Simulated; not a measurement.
# ThTe: crystal structure

ThTe in the cubic space group Pm3̄m, a = 3.800 Å. This is the relaxed structure, by PBEsol.

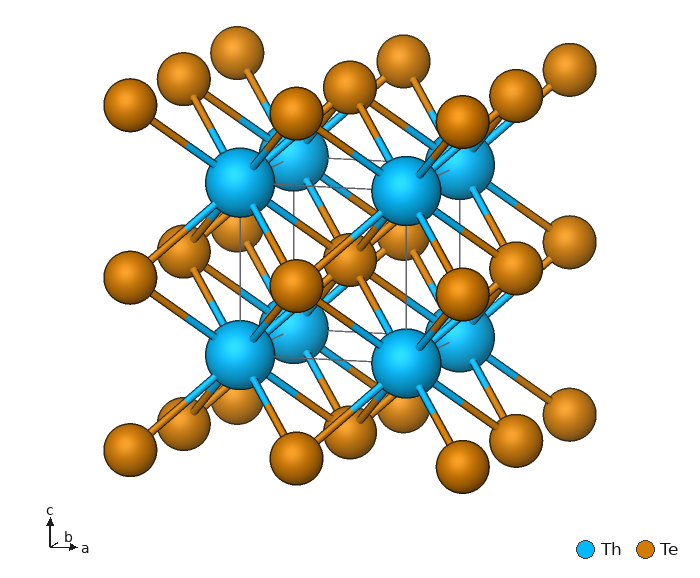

Atoms beyond the cell are drawn where they complete the neighbours of those inside.

Each Th has eight Te neighbours, 3.29 Å away, at the corners of a regular cube. The ThTe₈ cubes share faces, edges and corners with one another. Each Te is bound to eight Th. Taken together, the bonds run through the whole crystal in three dimensions.

The conventional cell holds 1 formula unit in 54.9 Å³, which makes a density of 10.88 g/cm³. The relaxed cell's volume is 1.8 % smaller than the measured one.

Measured cost: 11 s on 2 threads of Arm Neoverse N1, shared host (cell relaxation, PBEsol, ThTe, 2 atoms, k-mesh 9×9×9, cutoff 420 eV).
